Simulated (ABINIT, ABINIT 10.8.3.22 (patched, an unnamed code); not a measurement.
# LiBr (Fm-3m): changed settings of a GW run in ABINIT

What do changed inputs do to GW on LiBr (Fm-3m)?

Method: PBE and many-body steps on it, plane waves, in ABINIT 10.8.3.22 (patched build).

## 1. Set-up

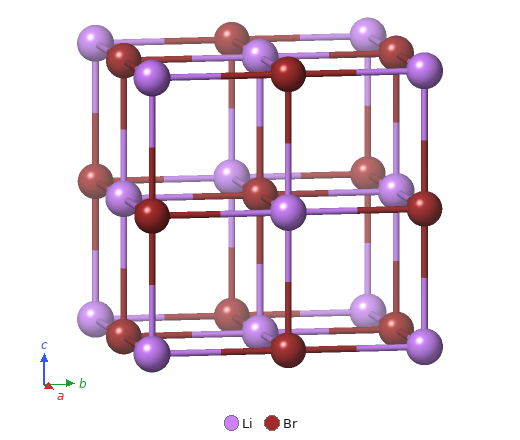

Start, viewed slightly off an axis; lithium purple, bromine red. This picture shows the conventional cell, with its axes. Some periodic images of atoms are drawn too.

The cell and positions come from the Crystallography Open Database and are kept as given unless a step says otherwise.

## 2. Screening, 4×4×4 mesh, 55 bands, screening to 141.5 eV

This step: ABINIT 10.8.3.22 (patched build); RPA screening on PBE, plane waves, norm-conserving pseudopotentials.

The RPA dielectric matrix is built and inverted for each q.

Contents of run.abi:

```
acell 3*1.0 Angstrom
rprim 
  0.000000000000 2.750650000000 2.750650000000
  2.750650000000 0.000000000000 2.750650000000
  2.750650000000 2.750650000000 0.000000000000
ntypat 2
znucl 3 35
natom 2
typat 1 2
xred 
  0.000000000000 0.000000000000 0.000000000000
  0.500000000000 0.500000000000 0.500000000000
pp_dirpath "pseudos"
pseudos "Li.upf, Br.upf"
ecut 33
ngkpt 4 4 4
nshiftk 1
shiftk 0 0 0
kptopt 1
chksymbreak 0
istwfk *1
occopt 1
irdwfk 1
optdriver 3
nband 55
ecuteps 5.2
inclvkb 2
awtr 1
symchi 1
indata_prefix "in"
outdata_prefix "out"
tmpdata_prefix "tmp"
```

On the command line:

```bash
$ abinit run.abi > log
```

What it wrote:

```text
.Version 10.8.3.22 of ABINIT. v10.8.2 released Aug 2026.

 Symmetries : space group Fm -3 m (#225); Bravais cF (face-center cubic)
[... echo of the input left out ...]
== DATASET  1 ==================================================================
-   mpi_nproc: 1, omp_nthreads: -1 (-1 if OMP is not activated)

--- !DatasetInfo
iteration_state: {dtset: 1, }
dimensions: {natom: 2, nkpt: 8, mband: 55, nsppol: 1, nspinor: 1, nspden: 1, mpw: 2637, }
cutoff_energies: {ecut:  33.0, pawecutdg:  -1.0, }
electrons: {nelect:   1.00000000E+01, charge:   0.00000000E+00, occopt:   1.00000000E+00, tsmear:   1.00000000E-02, }

 SCREENING: Calculation of the susceptibility and dielectric matrices

 Based on a program developped by R.W. Godby, V. Olevano, G. Onida, and L. Reining.
 Incorporated in ABINIT by V. Olevano, G.-M. Rignanese, and M. Torrent.
.Using double precision arithmetic ; gwpc =  8

[... cell and pseudopotentials left out ...]
--------------------------------------------------------------------------------

 ==== K-mesh for the wavefunctions ====
 Number of points in the irreducible wedge :     8
[... list of points left out ...]
 Together with 48 symmetry operations and time-reversal symmetry
 yields    64 points in the full Brillouin Zone.

 ==== Q-mesh for the screening function ====
 Number of points in the irreducible wedge :     8
[... list of points left out ...]
 Together with 48 symmetry operations and time-reversal symmetry
 yields    64 points in the full Brillouin Zone.

 setmesh: FFT mesh size selected  =    27x   27x   27
          total number of points  =        19683

 vcoul_init : cutoff-mode = AUXILIARY_FUNCTION
 q-points for optical limit:   1
     1)      0.000010    0.000020    0.000030

- screening: taking advantage of time-reversal symmetry
- Maximum band index for partially occupied states nbvw = 5
- Remaining bands to be divided among processors   nbcw = 50
- Number of bands treated by each node ~50

 Number of electrons calculated from density =   10.0000; Expected =   10.0000
 average of density, n =  0.035601
 r_s =    1.8857
 omega_plasma =   18.2008 [eV]

 calculating chi0 at frequencies [eV] :
  1    0.000000E+00    0.000000E+00
  2    0.000000E+00    1.820075E+01

--------------------------------------------------------------------------------
  q-point number  1        q = ( 0.000000, 0.000000, 0.000000) [r.l.u.]
--------------------------------------------------------------------------------
[... chi0 elements left out ...]
 For q-point:  0.000010 0.000020 0.000030
  dielectric constant =   3.3201
  dielectric constant without local fields =   3.9314

  Average fulfillment of the sum rule on Im[epsilon] for q-point    1 :     74.72  [%]
[... wings left out ...]
  q-point number  2        q = ( 0.250000, 0.000000, 0.000000) [r.l.u.]
--------------------------------------------------------------------------------
[... chi0 elements left out ...]
  Average fulfillment of the sum rule on Im[epsilon] for q-point    2 :     87.58  [%]

 [... 6 further q-points ...]
```

It took 23 s on 1 MPI rank of Arm Neoverse V1, shared host; peak memory 0.22 GiB.

This step gave:

```yaml
eps_infinity_with_local_fields_on_this_mesh_along_the_program_s_q_direction: 3.320
the_same_without_local_fields: 3.931
plasma_frequency: 18.20 eV
plane_waves_in_the_screening_matrix: 169
```

Local fields lower ε∞ by 16 %. On a Γ-centred mesh this coarse the value itself is usually too large, while a short band sum pulls it down.

## 3. Base

The self-energy is evaluated for the states that the input lists, and the levels follow from it, in one-shot runs by the linearised quasiparticle equation.

This step: G0W0 on PBE, plane waves, norm-conserving pseudopotentials.

Edit run.abi of step 2 so:

```diff
@@ -23,8 +23,15 @@
 irdwfk 1
-optdriver 3
+optdriver 4
 nband 55
+gwcalctyp 0
+ecutsigx 33
+symsigma 1
+nkptgw 1
+kptgw 
+  0.0000000000 0.0000000000 0.0000000000
+bdgw 
+  3 9
 ecuteps 5.2
-inclvkb 2
-awtr 1
-symchi 1
+irdscr 1
+ppmodel 1
 indata_prefix "in"
```

On the command line:

```bash
$ abinit run.abi > log
```

What it wrote:

```text
.Version 10.8.3.22 of ABINIT. v10.8.2 released Aug 2026.

 Symmetries : space group Fm -3 m (#225); Bravais cF (face-center cubic)
[... echo of the input left out ...]
== DATASET  1 ==================================================================
-   mpi_nproc: 1, omp_nthreads: -1 (-1 if OMP is not activated)

--- !DatasetInfo
iteration_state: {dtset: 1, }
dimensions: {natom: 2, nkpt: 8, mband: 55, nsppol: 1, nspinor: 1, nspden: 1, mpw: 2637, }
cutoff_energies: {ecut:  33.0, pawecutdg:  -1.0, }
electrons: {nelect:   1.00000000E+01, charge:   0.00000000E+00, occopt:   1.00000000E+00, tsmear:   1.00000000E-02, }

 SIGMA: Calculation of the GW corrections

 Based on a program developped by R.W. Godby, V. Olevano, G. Onida, and L. Reining.
 Incorporated in ABINIT by V. Olevano, G.-M. Rignanese, and M. Torrent.
.Using double precision arithmetic ; gwpc =  8

[... cell and pseudopotentials left out ...]
--------------------------------------------------------------------------------

 ==== K-mesh for the wavefunctions ====
 Number of points in the irreducible wedge :     8
[... list of points left out ...]
 Together with 48 symmetry operations and time-reversal symmetry
 yields    64 points in the full Brillouin Zone.

 ==== Q-mesh for screening function ====
 Number of points in the irreducible wedge :     8
[... list of points left out ...]
 Together with 48 symmetry operations and time-reversal symmetry
 yields    64 points in the full Brillouin Zone.

 vcoul_init : cutoff-mode = AUXILIARY_FUNCTION
 q-points for optical limit:   1
     1)      0.000010    0.000020    0.000030
 setmesh: FFT mesh size selected  =    40x   40x   40
          total number of points  =        64000

 Number of electrons calculated from density =   10.0000; Expected =   10.0000
 average of density, n =  0.035601
 r_s =    1.8857
 omega_plasma =   18.2008 [eV]

 === KS Band Gaps ===
  >>>> For spin  1
   Minimum direct gap =   4.9381 [eV], located at k-point      :   0.0000  0.0000  0.0000
   Fundamental gap    =   4.9381 [eV], Top of valence bands at :   0.0000  0.0000  0.0000
                                       Bottom of conduction at :   0.0000  0.0000  0.0000
 SIGMA fundamental parameters:
 PLASMON POLE MODEL  1
 number of plane-waves for SigmaX                 2637
 number of plane-waves for SigmaC and W            169
 number of plane-waves for wavefunctions          2637
 number of bands                                    55
 number of independent spin polarizations            1
 number of spinorial components                      1
 number of k-points in IBZ                           8
 number of q-points in IBZ                           8
 number of symmetry operations                      48
 number of k-points in BZ                           64
 number of q-points in BZ                           64
 number of frequencies for dSigma/dE                 9
 frequency step for dSigma/dE [eV]                0.25
 number of omega for Sigma on real axis              0
 max omega for Sigma on real axis  [eV]           0.00
 zcut for avoiding poles [eV]                     0.10

 EPSILON^-1 parameters (SCR file):
 dimension of the eps^-1 matrix on file            169
 dimension of the eps^-1 matrix used               169
 number of plane-waves for wavefunctions          2637
 number of bands                                    55
 number of q-points in IBZ                           8
 number of frequencies                               2
 number of real frequencies                          1
 number of imag frequencies                          1

 matrix elements of self-energy operator (all in [eV])

 Perturbative Calculation

--- !SelfEnergy_ee
iteration_state: {dtset: 1, }
kpoint     : [   0.000,    0.000,    0.000, ]
spin       : 1
KS_gap     :    4.938
QP_gap     :    6.946
Delta_QP_KS:    2.008
data: !SigmaeeData |
     Band     E0 <VxcDFT>   SigX SigC(E0)      Z dSigC/dE  Sig(E)    E-E0       E
        3   0.621 -13.199 -16.749   2.044   0.808  -0.237 -14.416  -1.217  -0.596
        4   0.621 -13.199 -16.749   2.044   0.808  -0.237 -14.416  -1.217  -0.596
        5   0.621 -13.199 -16.749   2.044   0.808  -0.237 -14.416  -1.217  -0.596
        6   5.559  -8.498  -4.276  -3.281   0.841  -0.189  -7.707   0.791   6.350
        7  11.140  -8.410  -3.721  -3.527   0.835  -0.198  -7.440   0.971  12.111
        8  11.140  -8.410  -3.721  -3.527   0.835  -0.198  -7.440   0.971  12.111
        9  11.140  -8.410  -3.721  -3.527   0.835  -0.198  -7.440   0.971  12.111

== END DATASET(S) ==============================================================
================================================================================

 -outvars: echo values of variables after computation  --------
           etotal      0.0000000000E+00
            nband          55
             nkpt           8
          spgroup         225
 [... the other variables as echoed above ...]

 Calculation completed.
```

Wall time 7.4 s (1 MPI rank); peak memory 0.23 GiB.

This step gave:

```yaml
g0w0_gap_on_the_points_computed: 6.946 eV
starting_gap_on_the_mesh: 4.938 eV
k_of_the_valence_top: 0, 0, 0
k_of_the_conduction_bottom: 0, 0, 0
z_at_the_valence_top: 0.808
z_at_the_conduction_bottom: 0.841
least_direct_g0w0_gap_on_the_computed_points: 6.946 eV
```

The gap on the mesh goes from 4.94 eV to 6.95 eV, a correction of +2.01 eV.

## 4. Smaller part of the screening matrix

Edit run.abi of step 3 so:

```diff
@@ -33,3 +33,3 @@
   3 9
-ecuteps 5.2
+ecuteps 2.6
 irdscr 1
```

On the command line:

```bash
$ abinit run.abi > log
```

What it wrote:

```text
.Version 10.8.3.22 of ABINIT. v10.8.2 released Aug 2026.

 Symmetries : space group Fm -3 m (#225); Bravais cF (face-center cubic)
[... echo of the input left out ...]
== DATASET  1 ==================================================================
-   mpi_nproc: 1, omp_nthreads: -1 (-1 if OMP is not activated)

--- !DatasetInfo
iteration_state: {dtset: 1, }
dimensions: {natom: 2, nkpt: 8, mband: 55, nsppol: 1, nspinor: 1, nspden: 1, mpw: 2637, }
cutoff_energies: {ecut:  33.0, pawecutdg:  -1.0, }
electrons: {nelect:   1.00000000E+01, charge:   0.00000000E+00, occopt:   1.00000000E+00, tsmear:   1.00000000E-02, }

 SIGMA: Calculation of the GW corrections

 Based on a program developped by R.W. Godby, V. Olevano, G. Onida, and L. Reining.
 Incorporated in ABINIT by V. Olevano, G.-M. Rignanese, and M. Torrent.
.Using double precision arithmetic ; gwpc =  8

[... cell and pseudopotentials left out ...]
--------------------------------------------------------------------------------

 ==== K-mesh for the wavefunctions ====
 Number of points in the irreducible wedge :     8
[... list of points left out ...]
 Together with 48 symmetry operations and time-reversal symmetry
 yields    64 points in the full Brillouin Zone.

 ==== Q-mesh for screening function ====
 Number of points in the irreducible wedge :     8
[... list of points left out ...]
 Together with 48 symmetry operations and time-reversal symmetry
 yields    64 points in the full Brillouin Zone.

 vcoul_init : cutoff-mode = AUXILIARY_FUNCTION
 q-points for optical limit:   1
     1)      0.000010    0.000020    0.000030
 setmesh: FFT mesh size selected  =    40x   40x   40
          total number of points  =        64000

 Number of electrons calculated from density =   10.0000; Expected =   10.0000
[...]
number of q-points in BZ                           64
 number of frequencies for dSigma/dE                 9
 frequency step for dSigma/dE [eV]                0.25
 number of omega for Sigma on real axis              0
 max omega for Sigma on real axis  [eV]           0.00
 zcut for avoiding poles [eV]                     0.10

 EPSILON^-1 parameters (SCR file):
 dimension of the eps^-1 matrix on file            169
 dimension of the eps^-1 matrix used                59
 number of plane-waves for wavefunctions          2637
 number of bands                                    55
 number of q-points in IBZ                           8
 number of frequencies                               2
 number of real frequencies                          1
 number of imag frequencies                          1

 matrix elements of self-energy operator (all in [eV])

 Perturbative Calculation

--- !SelfEnergy_ee
iteration_state: {dtset: 1, }
kpoint     : [   0.000,    0.000,    0.000, ]
spin       : 1
KS_gap     :    4.938
QP_gap     :    6.876
Delta_QP_KS:    1.938
data: !SigmaeeData |
     Band     E0 <VxcDFT>   SigX SigC(E0)      Z dSigC/dE  Sig(E)    E-E0       E
        3   0.621 -13.199 -16.749   2.112   0.813  -0.231 -14.367  -1.168  -0.547
        4   0.621 -13.199 -16.749   2.112   0.813  -0.231 -14.367  -1.168  -0.547
        5   0.621 -13.199 -16.749   2.112   0.813  -0.231 -14.367  -1.168  -0.547
        6   5.559  -8.498  -4.276  -3.308   0.842  -0.188  -7.729   0.770   6.329
        7  11.140  -8.410  -3.721  -3.532   0.835  -0.197  -7.444   0.967  12.107
        8  11.140  -8.410  -3.721  -3.532   0.835  -0.197  -7.444   0.967  12.107
        9  11.140  -8.410  -3.721  -3.532   0.835  -0.197  -7.444   0.967  12.107

== END DATASET(S) ==============================================================
================================================================================

 -outvars: echo values of variables after computation  --------
           etotal      0.0000000000E+00
            nband          55
             nkpt           8
          spgroup         225
 [... the other variables as echoed above ...]

 Calculation completed.
```

Wall time 3.3 s (1 MPI rank); peak memory 0.18 GiB.

Numbers from this step:

| Item | Value |
| --- | --- |
| G0W0 gap on the points computed | 6.876 eV |
| starting gap on the mesh | 4.938 eV |
| k of the valence top | 0, 0, 0 |
| k of the conduction bottom | 0, 0, 0 |
| Z at the valence top | 0.813 |
| Z at the conduction bottom | 0.842 |
| least direct G0W0 gap on the computed points | 6.876 eV |

## 5. Exchange cutoff of one hartree

Edit run.abi of step 4 so:

```diff
@@ -26,3 +26,3 @@
 gwcalctyp 0
-ecutsigx 33
+ecutsigx 1
 symsigma 1
@@ -33,3 +33,3 @@
   3 9
-ecuteps 2.6
+ecuteps 5.2
 irdscr 1
```

On the command line:

```bash
$ abinit run.abi > log
```

What it wrote:

```text
.Version 10.8.3.22 of ABINIT. v10.8.2 released Aug 2026.

 Symmetries : space group Fm -3 m (#225); Bravais cF (face-center cubic)
[... echo of the input left out ...]
== DATASET  1 ==================================================================
-   mpi_nproc: 1, omp_nthreads: -1 (-1 if OMP is not activated)

--- !DatasetInfo
iteration_state: {dtset: 1, }
dimensions: {natom: 2, nkpt: 8, mband: 55, nsppol: 1, nspinor: 1, nspden: 1, mpw: 2637, }
cutoff_energies: {ecut:  33.0, pawecutdg:  -1.0, }
electrons: {nelect:   1.00000000E+01, charge:   0.00000000E+00, occopt:   1.00000000E+00, tsmear:   1.00000000E-02, }

 SIGMA: Calculation of the GW corrections

 Based on a program developped by R.W. Godby, V. Olevano, G. Onida, and L. Reining.
 Incorporated in ABINIT by V. Olevano, G.-M. Rignanese, and M. Torrent.
.Using double precision arithmetic ; gwpc =  8

[... cell and pseudopotentials left out ...]
--------------------------------------------------------------------------------

 ==== K-mesh for the wavefunctions ====
 Number of points in the irreducible wedge :     8
[... list of points left out ...]
 Together with 48 symmetry operations and time-reversal symmetry
 yields    64 points in the full Brillouin Zone.

 ==== Q-mesh for screening function ====
 Number of points in the irreducible wedge :     8
[... list of points left out ...]
 Together with 48 symmetry operations and time-reversal symmetry
 yields    64 points in the full Brillouin Zone.

 vcoul_init : cutoff-mode = AUXILIARY_FUNCTION
 q-points for optical limit:   1
     1)      0.000010    0.000020    0.000030
 setmesh: FFT mesh size selected  =    24x   24x   24
          total number of points  =        13824

 Number of electrons calculated from density =   10.0000; Expected =   10.0000
[...]
number of q-points in BZ                           64
 number of frequencies for dSigma/dE                 9
 frequency step for dSigma/dE [eV]                0.25
 number of omega for Sigma on real axis              0
 max omega for Sigma on real axis  [eV]           0.00
 zcut for avoiding poles [eV]                     0.10

 EPSILON^-1 parameters (SCR file):
 dimension of the eps^-1 matrix on file            169
 dimension of the eps^-1 matrix used                15
 number of plane-waves for wavefunctions          2637
 number of bands                                    55
 number of q-points in IBZ                           8
 number of frequencies                               2
 number of real frequencies                          1
 number of imag frequencies                          1

 matrix elements of self-energy operator (all in [eV])

 Perturbative Calculation

--- !SelfEnergy_ee
iteration_state: {dtset: 1, }
kpoint     : [   0.000,    0.000,    0.000, ]
spin       : 1
KS_gap     :    4.938
QP_gap     :    5.963
Delta_QP_KS:    1.025
data: !SigmaeeData |
     Band     E0 <VxcDFT>   SigX SigC(E0)      Z dSigC/dE  Sig(E)    E-E0       E
        3   0.621 -13.199 -14.181   2.294   0.828  -0.207 -12.112   1.087   1.708
        4   0.621 -13.199 -14.181   2.294   0.828  -0.207 -12.112   1.087   1.708
        5   0.621 -13.199 -14.181   2.294   0.828  -0.207 -12.112   1.087   1.708
        6   5.559  -8.498  -2.676  -3.324   0.845  -0.183  -6.386   2.112   7.671
        7  11.140  -8.410  -2.833  -3.421   0.839  -0.191  -6.601   1.810  12.950
        8  11.140  -8.410  -2.833  -3.421   0.839  -0.191  -6.601   1.810  12.950
        9  11.140  -8.410  -2.833  -3.421   0.839  -0.191  -6.601   1.810  12.950

== END DATASET(S) ==============================================================
================================================================================

 -outvars: echo values of variables after computation  --------
           etotal      0.0000000000E+00
            nband          55
             nkpt           8
          spgroup         225
 [... the other variables as echoed above ...]

 Calculation completed.
```

The job ended after 2.5 s (1 MPI rank; peak memory 0.17 GiB).

The run ended normally, though the input holds a fault or crude settings.

The fault put into this input: exchange cutoff of one hartree. It printed a gap of 5.96 eV, an artefact of the input.

## 6. Side by side

Times are wall times on 1 MPI rank of Arm Neoverse V1, shared host, good to a factor of about two. A run's time includes the screening step that it read.

```
                                 run   mesh  bands  screening cutoff (eV)  DFT gap (eV)  gap on the mesh (eV)  direct (eV)  ε∞ used  time
                                base  4×4×4     55                  141.5         4.938                 6.946        6.946     3.32  30 s
smaller part of the screening matrix  4×4×4     55                   70.7         4.938                 6.876        6.876     3.32  26 s
```

## 7. Results

```
base                                 : 6.946 eV
smaller part of the screening matrix : 6.876 eV
known limits                         : not at the basis limit; no spin-orbit coupling; coarse k mesh
```

**Reading.** Smaller part of the screening matrix: −0.070 eV against base (keys changed: ecuteps). Bands and cutoff are finite, so the gap is not at the basis limit. The miss can reach some tenths of an eV and take either sign; the mesh is an error of its own. In the G0W0 runs levels were corrected at 1 k point alone, so a gap called «on the mesh» is the least over those, and an edge elsewhere would be missed. The 4×4×4 mesh is coarse for this cell, which bears on the long-range parts of exchange and screening. The many-body steps are scalar-relativistic: spin-orbit coupling is not in them.

[Paths, hosts, dates, memory and timing lines, banners, echoed tables and standing remarks are left out of the program output.]

[Logs are printed without paths, hosts, clocks, repeated set-up lines and the standing remarks that a program may print on its own settings, such as how far it seeks lower states.]

[Runs of the session that timed out or met a known fault of the program may be left out.]

[Hosts, paths, dates, database ids (printed as entryN), source tags and the programs' standing remarks are cut or masked in the printed files.]

[G0W0 gaps are taken among the corrected bands and points alone; a level outside them can change the order at an edge.]

[Where the unnamed code stands beside ABINIT at settings called matched, ABINIT's density can come from a denser mesh and the files from another edition; pairs whose starting gaps differed by over 0.03 eV were left out, so agreement reads better than it is.]
